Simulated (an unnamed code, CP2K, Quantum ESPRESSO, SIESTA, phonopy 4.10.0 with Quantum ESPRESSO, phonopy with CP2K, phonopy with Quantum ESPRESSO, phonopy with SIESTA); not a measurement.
# BN (Fmm2): bases and programs for finite displacements

Aim: the phonons of BN (Fmm2) from the forces of several programs and bases.

Calculated with Quantum ESPRESSO 7.5; DFT LDA, scalar-relativistic, plane waves, JTH PAW pseudopotentials (first level).

## Step 1: The structure

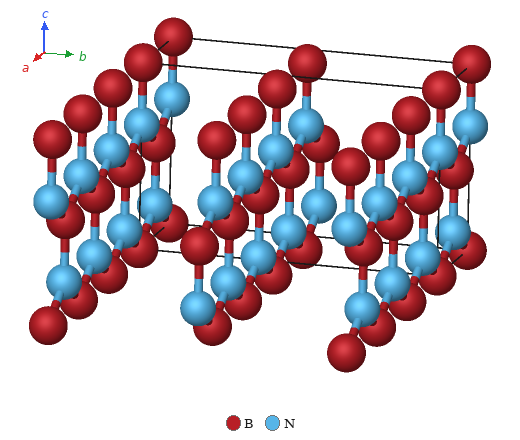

The cell as given, slightly off an axis (boron red, nitrogen blue). 4×1×1 cells are drawn. This picture shows the conventional cell, with its axes. Some periodic images of atoms are drawn too.

Coordinates:

```
CELL_PARAMETERS angstrom
0.00000 3.49532 2.16609
1.25163 0.00000 2.16609
1.25163 3.49532 0.00000
ATOMIC_POSITIONS crystal
B 0.00005 0.00005 0.99995
N 0.66665 0.66665 0.33335
```

## Step 2: A probe with smearing

A cheap run with smearing and empty bands tells whether the crystal has a gap, which sets the smearing width and the k meshes later on.

This step: DFT LDA, scalar-relativistic, plane waves, PAW; PAW set soft_1 (unnamed code).

Contents of input.yaml:

```yaml
crystal:
  lattice:
    - [0.0, 3.49531583, 2.16609124]
    - [1.2516321, 0.0, 2.16609124]
    - [1.2516321, 3.49531583, 0.0]
  atoms:
    - { symbol: B, position: [4.865e-05, 4.865e-05, 0.99995135] }
    - { symbol: "N", position: [0.66665134, 0.66665134, 0.33334866] }
kpoints:
  mp_grid: { grid: [8, 8, 8] }
hamiltonian:
  xc: lda
  pseudopotentials: { kind: paw, paw: { folder: soft_1 }, xc_functional: pbe }
scf:
  occupations: { method: gaussian, width: 0.1 }
output:
  forces: true
  stress: true
  eigenvalues: true
```

Launch:

```sh
dft run input.yaml --threads 4 --pin off --max-ram 9216MiB --backend cpu --events-out ev --progress --plain --runs-dir out
```

Numbers of over 12 decimals in the logs are rounded to 6 here.

What it wrote:

```text
Engine: dft, x86_64-unknown-linux-gnu
Pseudopotentials: kind: paw
Pseudopotential: B, paw, valence charge 3, recommended cutoff 420 eV (normal), soft_1/B.paw
Pseudopotential: N, paw, valence charge 5, recommended cutoff 420 eV (normal), soft_1/N.paw
Functional definition: SPW92
  exchange = slater_x
  correlation = pw_c
Crystal: 2 atoms, lattice volume = 18.953 Å³
Basis set: ecut = 420 eV, 365 PW (Γ)
Bands: 8, of which v1, the nominal top of the filled ones, is band 4 counted from 1 (3 counted from 0)
Symmetry: 4 space group operations
Space group: Fmm2 (ITA 42), of the structure as read, at distance tolerance 2.7e-5 Å
k-points: 95 of 512 (time reversal used)
Non-local potential: B, projectors of the file, l = 0: 2, l = 1: 2, l = 2: 1
Non-local potential: N, projectors of the file, l = 0: 2, l = 1: 2, l = 2: 1
PAW form: soft (Blöchl's): semilocal exchange-correlation on the pseudo side does not see the compensation charge
[...]
E_ewald      = -234.283781
  E_core_change = 0.125878  (= ΣΔE_core)
  E_smearing   = -0.000000  (= −TS)
  E_closure    = 0.000000  (closes the sum)
  Σ components = -526.339308   (vs F -526.339308, Δ=0.00e0)
--- Forces (eV/Å), atoms counted from 1 ---
  atom   1  B     -0.00000000     0.00000000     0.01037513
  atom   2  N      0.00000000    -0.00000000    -0.01037674
  max |Σ_I F_I| component: 1.60e-6 eV/Å
--- Stress (GPa, compression-positive) ---
       -6.044084       0.000000       0.000000
        0.000000      -1.107451      -0.000000
        0.000000      -0.000000      -5.999465
  P = ⅓ Tr σ = -4.3837 GPa (-43.837 kbar)
--- Band table (eV; the first three rows and the last of 95) ---
  k-point 0: bands = ["-13.6189", "-0.4711", "2.6093", "2.6169", "8.5581", "15.4531", "15.5146", "16.8232"]
  k-point 1: bands = ["-13.3082", "-0.1703", "1.4409", "2.0645", "9.2336", "15.3353", "15.7964", "16.7535"]
  k-point 2: bands = ["-12.4209", "-1.1028", "0.7362", "0.9866", "10.8163", "13.3829", "15.1230", "19.9106"]
  k-point 94: bands = ["-10.4455", "-5.0022", "-0.1919", "3.5194", "9.6941", "13.3743", "15.8469", "17.4590"]
[key lines of the parts left out:]
SCF converged after 7 iterations
Free energy (F): -526.339308 eV
Fermi energy:    5.881580 eV
```

Run time: 1 s. Hardware: 4 threads of AMD EPYC 9B45 (Zen 5), shared host; peak memory 0.31 GiB; 1.5 s of CPU time.

Numbers from this step:

* pressure: -4.384 GPa
* gap on the k-mesh: 3.622 eV
* volume per atom: 9.476 Å³

A gap of 3.6 eV opens on this mesh, so the crystal is taken as an insulator; the start stands at -4.4 GPa.

## Step 3: The level's own cell, Quantum ESPRESSO LDA

A level has its own equilibrium cell, which is sought here; levels that aren't relaxed below take the first one's cell. Plane waves with JTH PAW potentials: the basis doesn't move with the atoms and converges with the cutoff.

This step: DFT LDA, scalar-relativistic, plane waves, JTH PAW pseudopotentials (Quantum ESPRESSO 7.5).

Contents of relax.py:

```python
import os
import numpy as np
from ase.io import read, write
from ase.calculators.espresso import Espresso, EspressoProfile
from ase.constraints import FixSymmetry
from ase.optimize import BFGS
from ase.filters import FrechetCellFilter

def calculator(label):
    return Espresso(profile=EspressoProfile(command='mpirun -n 4 pw.x -nk 4', pseudo_dir=os.path.abspath('pseudo')), directory=label,
                    pseudopotentials={'B': 'B.upf', 'N': 'N.upf'}, kpts=(10, 10, 10),
                    input_data=dict(ecutwfc=68.0, ecutrho=340.0, occupations='smearing', smearing='gaussian', degauss=0.002, conv_thr=1e-10,
                                    mixing_beta=0.7, electron_maxstep=200, tprnfor=True, tstress=True))

atoms = read('POSCAR')
atoms.set_constraint(FixSymmetry(atoms, symprec=1e-3))
atoms.calc = calculator('relax')
opt = BFGS(FrechetCellFilter(atoms), trajectory='relax.traj')
if not opt.run(fmax=0.002, steps=80):
    raise RuntimeError('relaxation not converged')
print('cell', atoms.cell.cellpar().round(4), 'volume per atom', round(atoms.get_volume() / len(atoms), 4))
```

Contents of POSCAR:

```
B  N 
 1.0000000000000000
     0.0000000000000000    3.4953158300000000    2.1660912400000001
     1.2516320999999999    0.0000000000000000    2.1660912400000001
     1.2516320999999999    3.4953158300000000    0.0000000000000000
 B   N  
   1   1
Direct
  0.0000486500000002  0.0000486499999999  0.9999513499999998
  0.6666513400000001  0.6666513400000000  0.3333486600000000
```

Launch:

```sh
python relax.py
```

What it wrote:

```text
[banners, grids, parts of the stress and lines that vanish by symmetry left out]
[clock times left out]
Step          Energy          fmax
BFGS:    0     -525.333744        0.375533
BFGS:    1     -525.336775        0.212091
BFGS:    2     -525.338162        0.079708
BFGS:    3     -525.338232        0.079325
[...]
BFGS:    8     -525.342628        0.003896
BFGS:    9     -525.342635        0.001589
cell [ 3.8953  2.486   3.4771 79.6786 38.8944 61.427 ] volume per atom 8.6959
```

Relaxation path:

```
step  energy less that of the first step (eV)  largest force (eV/Å)  volume (Å³)
   1                                   0.0000                0.0105        18.95
   2                                  -0.0030                0.0022        18.84
   3                                  -0.0044                0.0041        18.68
   4                                  -0.0045                0.0013        18.67
   5                                  -0.0078                0.1698        17.48
   6                                  -0.0086                0.0932        17.39
   7                                  -0.0089                0.0079        17.42
   8                                  -0.0089                0.0016        17.38
   9                                  -0.0089                0.0005        17.39
  10                                  -0.0089                0.0001        17.39
```

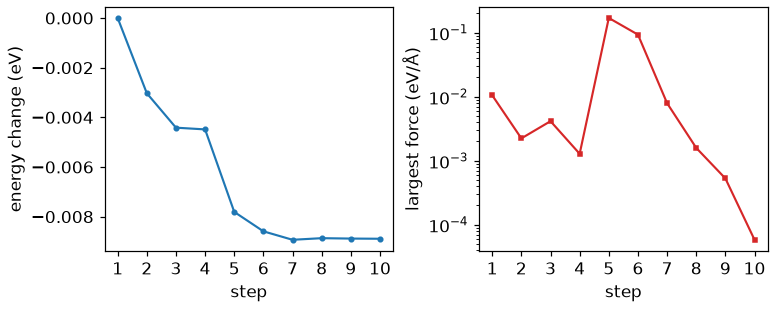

Energy and largest force along the relaxation.

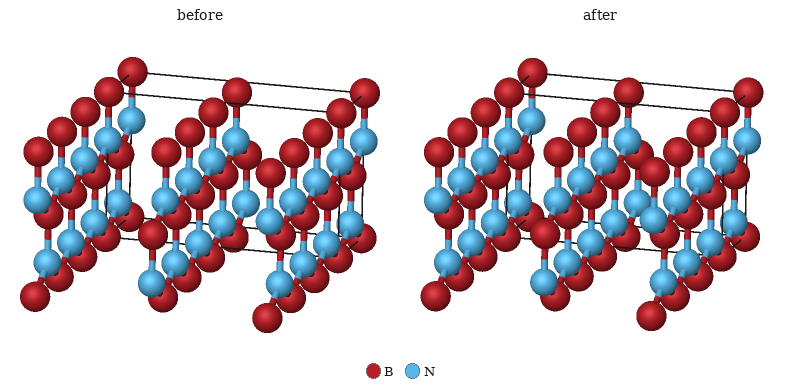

Before and after, at one scale.

```
conventional cell, symmetrised  before  after  change
                         a (Å)   2.503  2.489  -0.6 %
                         b (Å)   6.991  6.494  -7.1 %
                         c (Å)   4.332  4.304  -0.6 %
              volume (Å³/atom)    9.48   8.70  -8.2 %
```

The relaxed structure:

```
CELL_PARAMETERS angstrom
0.00000 3.24679 2.15210
1.24450 0.00000 2.15210
1.24450 3.24679 0.00000
ATOMIC_POSITIONS crystal
B 0.00013 0.00013 0.99987
N 0.66657 0.66657 0.33343
```

Worked out from the results:

```yaml
volume_per_atom: 8.696 Å³
```

The cutoff is raised for this step, since the stress converges more slowly than the forces and a low one would shrink the cell.

## Step 4: Forces on displaced supercells, Quantum ESPRESSO LDA (own cell)

Moving one atom of a 2×2×2 supercell by 0.01 Å and reading all forces gives a row of force constants; symmetry keeps the number of cells small.

Contents of forces.py:

```python
import os
import numpy as np
from ase.io import read, write
from ase.calculators.espresso import Espresso, EspressoProfile
from glob import glob

def calculator(label):
    return Espresso(profile=EspressoProfile(command='mpirun -n 4 pw.x -nk 4', pseudo_dir=os.path.abspath('pseudo')), directory=label,
                    pseudopotentials={'B': 'B.upf', 'N': 'N.upf'}, kpts=(5, 5, 5),
                    input_data=dict(ecutwfc=50.0, ecutrho=250.0, occupations='smearing', smearing='gaussian', degauss=0.002, conv_thr=1e-10,
                                    mixing_beta=0.7, electron_maxstep=200, tprnfor=True, tstress=False))

forces = []
for name in sorted(glob('POSCAR-*')):
    atoms = read(name, format='vasp')
    atoms.calc = calculator(name.replace('POSCAR', 'disp'))
    forces.append(atoms.get_forces())
    print(name, 'energy', round(atoms.get_potential_energy(), 6), 'eV  largest force', round(float(abs(forces[-1]).max()), 5), 'eV/A', flush=True)
np.save('forces.npy', np.array(forces))
```

Contents of POSCAR:

```
B  N 
 1.0000000000000000
     0.0000000000000000    3.2467929000000004    2.1521003000000003
     1.2445003000000001    0.0000000000000000    2.1521003000000007
     1.2445003000000001    3.2467929000000004    0.0000000000000000
 B   N  
   1   1
Direct
  0.0001319999999999  0.0001320000000001  0.9998680000000001
  0.6665679000000000  0.6665679000000001  0.3334321000000000
```

Contents of displace.py:

```python
import phonopy
from phonopy.interface.calculator import read_crystal_structure, write_supercells_with_displacements

cell, info = read_crystal_structure('POSCAR', interface_mode='vasp')
ph = phonopy.Phonopy(cell, supercell_matrix=[2, 2, 2], primitive_matrix='P')
ph.generate_displacements(distance=0.01)
write_supercells_with_displacements('vasp', ph.supercell, ph.supercells_with_displacements)
ph.save('phonopy_disp.yaml')
print(len(ph.supercells_with_displacements), 'displaced supercells of', len(ph.supercell), 'atoms')
```

Launch:

```sh
python displace.py
python forces.py
```

What it wrote:

```text
POSCAR-001 energy -4202.679583 eV  largest force 0.4012 eV/A
POSCAR-002 energy -4202.679565 eV  largest force 0.40983 eV/A
POSCAR-003 energy -4202.67956 eV  largest force 0.43391 eV/A
POSCAR-004 energy -4202.67958 eV  largest force 0.42514 eV/A
```

The largest force components lie between 0.40 and 0.43 eV/Å. The forces are taken at 50 Ry, well under the cutoff of the relaxation, so they carry a larger basis error.

## Step 5: Force constants by phonopy, Quantum ESPRESSO LDA (own cell)

Forces over shifts give the constants, symmetry fills in the rest, and the drift of the forces is removed so that the acoustic modes vanish at Γ. Only wavevectors that fit the supercell are exact.

Contents of phonons.py:

```python
import numpy as np
import phonopy

ph = phonopy.load('phonopy_disp.yaml', produce_fc=False, is_nac=False)
f = np.load('forces.npy')
ph.forces = f - f.mean(axis=1, keepdims=True)
ph.produce_force_constants()
ph.symmetrize_force_constants()
ph.run_mesh([2, 2, 2], is_gamma_center=True)
for q, w, x in zip(ph.mesh.qpoints, ph.mesh.weights, ph.mesh.frequencies):
    print('q', np.round(q, 4), 'weight', w, 'THz', np.round(x, 3))
ph.run_mesh([15, 15, 15], is_gamma_center=True)
ph.run_thermal_properties(temperatures=[100, 300], cutoff_frequency=0.05)
for t, F, S, C in zip(*ph.thermal_properties.thermal_properties):
    print(f'T {t:.0f} K  F {F:.3f} kJ/mol  S {S:.3f} J/K/mol  Cv {C:.3f} J/K/mol')
```

Launch:

```sh
python phonons.py
```

What it wrote:

```text
q [0. 0. 0.] weight 1 THz [-0.    -0.     0.    22.816 41.675 41.699]
q [-0.5  0.   0. ] weight 4 THz [ 9.651 16.441 18.54  35.027 38.667 39.559]
q [-0.5 -0.5  0. ] weight 1 THz [ 8.801 16.435 17.871 35.08  38.761 39.982]
q [-0.5  0.  -0.5] weight 1 THz [-1.271  2.133  3.492 24.322 41.625 41.829]
q [-1.  -0.5 -0.5] weight 1 THz [10.263 16.503 19.028 34.995 38.774 39.008]
T 100 K  F 30.038 kJ/mol  S 1.772 J/K/mol  Cv 4.107 J/K/mol
T 300 K  F 28.593 kJ/mol  S 13.404 J/K/mol  Cv 19.601 J/K/mol
```

Numbers from this step:

```yaml
share_of_modes_beyond_3i_cm_minus1_on_the_dense_interpolated_mesh: 4.00e-4
lowest_frequency_on_the_path: -42.39 cm⁻¹
highest_optical_zone_centre_mode_no_lo_to_term: 1391 cm⁻¹
lowest_optical_zone_centre_mode: 761.0 cm⁻¹
lowest_mode_on_the_q_mesh_acoustic_ones_at_the_zone_centre_apart: -42.39 cm⁻¹
```

No LO-TO term; unit eigenvectors of the mass-weighted matrix. The modes at Γ (shares of kinetic energy by element, %):

```
mode  frequency (cm⁻¹)  B %  N %
   1               0.0   44   56
   2               0.0   44   56
   3               0.0   44   56
   4             761.0   56   44
   5            1390.1   56   44
   6            1390.9   56   44
```

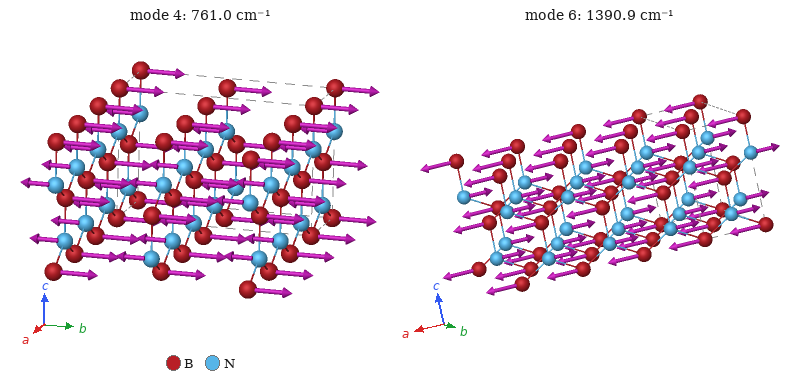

Displacement patterns of modes 4 and 6 at Γ; arrows are exaggerated. 4×1×1 conventional cells are drawn. Some periodic images of atoms are drawn too.

Frequencies (cm⁻¹) at each irreducible wavevector; negative means imaginary. Frequencies by wavevector:

| q (fractions) | star | mode 1 | mode 2 | mode 3 | mode 4 | mode 5 | mode 6 |
| --- | --- | --- | --- | --- | --- | --- | --- |
| 0 0 0 | 1 | 0 | 0 | 0 | 761 | 1390 | 1391 |
| -0.5 0 0 | 4 | 321.9 | 548.4 | 618.4 | 1168 | 1290 | 1320 |
| -0.5 -0.5 0 | 1 | 293.6 | 548.2 | 596.1 | 1170 | 1293 | 1334 |
| -0.5 0 -0.5 | 1 | -42.39 | 71.16 | 116.5 | 811.3 | 1388 | 1395 |
| -1 -0.5 -0.5 | 1 | 342.3 | 550.5 | 634.7 | 1167 | 1293 | 1301 |

Phonopy, no LO-TO term. The phonon branches at the labelled points (cm⁻¹):

| point | branch 1 | branch 2 | branch 3 | branch 4 | branch 5 | branch 6 |
| --- | --- | --- | --- | --- | --- | --- |
| Γ | 0 | 0 | 0 | 761 | 1390 | 1391 |
| Y | -42 | 71 | 116 | 811 | 1388 | 1395 |
| T | 342 | 550 | 635 | 1167 | 1293 | 1301 |
| Z | 294 | 548 | 596 | 1170 | 1293 | 1334 |
| Γ | 0 | 0 | 0 | 761 | 1390 | 1391 |
| Σ0 | 348 | 611 | 818 | 1098 | 1200 | 1360 |
| jump to U0 | 348 | 611 | 818 | 1098 | 1200 | 1360 |
| T | 342 | 550 | 635 | 1167 | 1293 | 1301 |
| jump to Y | -42 | 71 | 116 | 811 | 1388 | 1395 |
| C0 | 303 | 609 | 826 | 1082 | 1223 | 1369 |
| jump to A0 | 303 | 609 | 826 | 1082 | 1223 | 1369 |
| Z | 294 | 548 | 596 | 1170 | 1293 | 1334 |

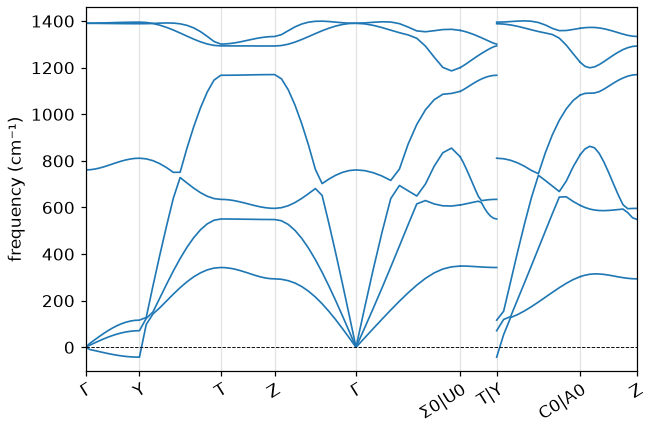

Phonon branches along the path.

The phonon density of states has structure finer than the step of the table below, so its rows give means over 50 cm⁻¹, whole bins alone (the curve runs from -52.3 to 1454 cm⁻¹). Peaks (cm⁻¹: height): B 269.8: 0.00184, 620.2: 0.0104, 1359.1: 0.0137; N 317.1: 0.00983, 402.4: 0.00185, 544.5: 0.00251, 733.9: 0.00282, 1084.4: 0.00365, 1359.1: 0.00783.

Phonopy on the run's constants, 21x21x21 mesh, Gaussian sigma 10.8 cm-1. Table of phonon density of states by wavenumber; means over each step; values in 1/cm⁻¹/cell:

| wavenumber (cm⁻¹) | B | N |
| --- | --- | --- |
| 0 | 1.5e-5 | 2.3e-5 |
| 50 | 1.3e-4 | 1.7e-4 |
| 100 | 4.4e-4 | 5.9e-4 |
| 150 | 9.8e-4 | 0.00143 |
| 200 | 0.00115 | 0.00200 |
| 250 | 0.00138 | 0.00330 |
| 300 | 0.00152 | 0.00765 |
| 350 | 7.6e-4 | 0.00340 |
| 400 | 8.8e-4 | 0.00112 |
| 450 | 7.8e-4 | 9.8e-4 |
| 500 | 0.00105 | 0.00132 |
| 550 | 0.00171 | 0.00205 |
| 600 | 0.00653 | 0.00193 |
| 650 | 0.00647 | 0.00253 |
| 700 | 0.00341 | 0.00216 |
| 750 | 0.00253 | 0.00221 |
| 800 | 0.00123 | 0.00145 |
| 850 | 5.9e-4 | 9.5e-4 |
| 900 | 4.7e-4 | 8.4e-4 |
| 950 | 4.7e-4 | 9.3e-4 |
| 1000 | 5.6e-4 | 0.00124 |
| 1050 | 6.7e-4 | 0.00198 |
| 1100 | 5.5e-4 | 0.00324 |
| 1150 | 1.9e-4 | 0.00191 |
| 1200 | 9.3e-4 | 1.9e-4 |
| 1250 | 0.00229 | 7.1e-4 |
| 1300 | 0.00488 | 0.00314 |
| 1350 | 0.0113 | 0.00652 |
| 1400 | 0.00612 | 0.00399 |

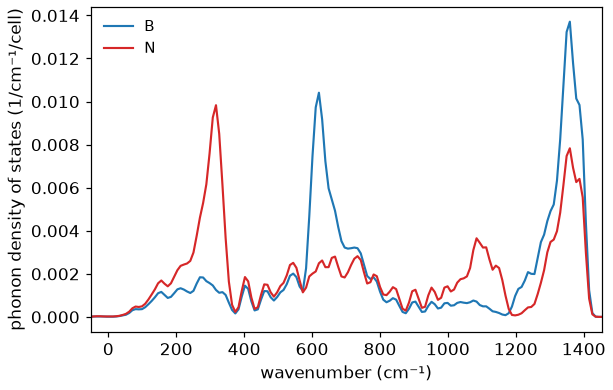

Phonon density of states, plotted against wavenumber.

The thermal lines of the log leave the imaginary modes out and are not taken as results.

The lowest mode on the 2×2×2 mesh, acoustic ones at Γ apart, is imaginary, 42i cm⁻¹.

## Step 6: Relaxing the atoms, CP2K LDA DZVP-MOLOPT-SR-GTH

The cell is kept, and the atoms are brought to rest at this level, so that the force constants belong to its own geometry. Gaussian orbitals (DZVP-MOLOPT-SR-GTH) carry the states and a plane-wave grid the density; both limit the forces.

This step: DFT LDA, Gaussian and plane waves, DZVP-MOLOPT-SR-GTH basis, GTH pseudopotentials (CP2K 2026.2).

Contents of relax.py:

```python
import os
import numpy as np
from ase.io import read, write
from ase.units import Rydberg
from ase.calculators.cp2k import CP2K
from ase.constraints import FixSymmetry
from ase.optimize import BFGS

INP = '''&FORCE_EVAL
 &DFT
  &XC
   &XC_FUNCTIONAL PADE
   &END
  &END
  &MGRID
   REL_CUTOFF 60
  &END
  &QS
   EPS_DEFAULT 1E-12
  &END
  &KPOINTS
   SCHEME MONKHORST-PACK 10 10 10
   GAMMA_CENTERED T
  &END
  &SCF
   EPS_SCF 2E-8
   SCF_GUESS ATOMIC
   ADDED_MOS 8
   &DIAGONALIZATION
   &END
   &MIXING
    METHOD BROYDEN_MIXING
    ALPHA 0.2
    NBUFFER 10
   &END
   &SMEAR
    METHOD FERMI_DIRAC
    ELECTRONIC_TEMPERATURE 300
   &END
  &END
 &END
&END'''

def calculator(label):
    return CP2K(command='mpirun -n 4 cp2k.psmp -s', label=label, xc=None, basis_set='DZVP-MOLOPT-SR-GTH', basis_set_file='BASIS_MOLOPT',
                potential_file='GTH_POTENTIALS', pseudo_potential='GTH-PADE', cutoff=1200 * Rydberg, max_scf=200,
                stress_tensor=False, print_level='MEDIUM', inp=INP)

atoms = read('POSCAR')
atoms.set_constraint(FixSymmetry(atoms, symprec=1e-3))
atoms.calc = calculator('relax')
opt = BFGS(atoms, trajectory='relax.traj')
if not opt.run(fmax=0.002, steps=80):
    raise RuntimeError('relaxation not converged')
print('cell', atoms.cell.cellpar().round(4), 'volume per atom', round(atoms.get_volume() / len(atoms), 4))
```

POSCAR is that of step 4.

Launch:

```sh
python relax.py
```

What it wrote:

```text
[clock times left out]
Step          Energy          fmax
BFGS:    0     -351.004624        0.000628
cell [ 3.8953  2.486   3.4771 79.6786 38.8944 61.427 ] volume per atom 8.6959
```

Hardly anything moved in the relaxation; the energy changed by under 0.2 meV an atom.

The free energy falls by 0.0 meV an atom, and the optimiser's largest gradient ends at 6.3e-4 eV/Å.

## Step 7: Forces on displaced supercells, CP2K LDA DZVP-MOLOPT-SR-GTH

Contents of forces.py:

```python
import os
import numpy as np
from ase.io import read, write
from ase.units import Rydberg
from ase.calculators.cp2k import CP2K
from glob import glob

INP = '''&FORCE_EVAL
 &DFT
  &XC
   &XC_FUNCTIONAL PADE
   &END
  &END
  &MGRID
   REL_CUTOFF 60
  &END
  &QS
   EPS_DEFAULT 1E-12
  &END
  &KPOINTS
   SCHEME MONKHORST-PACK 2 2 2
   GAMMA_CENTERED T
  &END
  &SCF
   EPS_SCF 2E-8
   SCF_GUESS ATOMIC
   ADDED_MOS 32
   &DIAGONALIZATION
   &END
   &MIXING
    METHOD BROYDEN_MIXING
    ALPHA 0.2
    NBUFFER 10
   &END
   &SMEAR
    METHOD FERMI_DIRAC
    ELECTRONIC_TEMPERATURE 300
   &END
  &END
 &END
&END'''

def calculator(label):
    return CP2K(command='mpirun -n 4 cp2k.psmp -s', label=label, xc=None, basis_set='DZVP-MOLOPT-SR-GTH', basis_set_file='BASIS_MOLOPT',
                potential_file='GTH_POTENTIALS', pseudo_potential='GTH-PADE', cutoff=1200 * Rydberg, max_scf=200,
                stress_tensor=False, print_level='MEDIUM', inp=INP)

forces = []
for name in sorted(glob('POSCAR-*')):
    atoms = read(name, format='vasp')
    atoms.calc = calculator(name.replace('POSCAR', 'disp'))
    forces.append(atoms.get_forces())
    print(name, 'energy', round(atoms.get_potential_energy(), 6), 'eV  largest force', round(float(abs(forces[-1]).max()), 5), 'eV/A', flush=True)
    atoms.calc.close()
np.save('forces.npy', np.array(forces))
```

POSCAR is that of step 6.

displace.py is that of step 4.

Launch:

```sh
python displace.py
python forces.py
```

What it wrote:

```text
POSCAR-001 energy -2807.9182 eV  largest force 0.40249 eV/A
POSCAR-002 energy -2807.918138 eV  largest force 0.41646 eV/A
POSCAR-003 energy -2807.918137 eV  largest force 0.44155 eV/A
POSCAR-004 energy -2807.918199 eV  largest force 0.42734 eV/A
```

Worked out from the results:

* net force left over, by displaced cell: 2.60e-4, 2.80e-4, 2.40e-4, 5.00e-4 eV/Å

The largest force components lie between 0.40 and 0.44 eV/Å.

[end of part 1 of 2]

[Host names and launcher messages were left out of these logs when they were recorded.]

[Logs are printed without paths, hosts, clocks, repeated set-up lines and the standing remarks that a program may print on its own settings, such as how far it seeks lower states.]

[Hosts, paths, dates, database ids (printed as entryN), source tags and the programs' standing remarks are cut or masked in the printed files.]
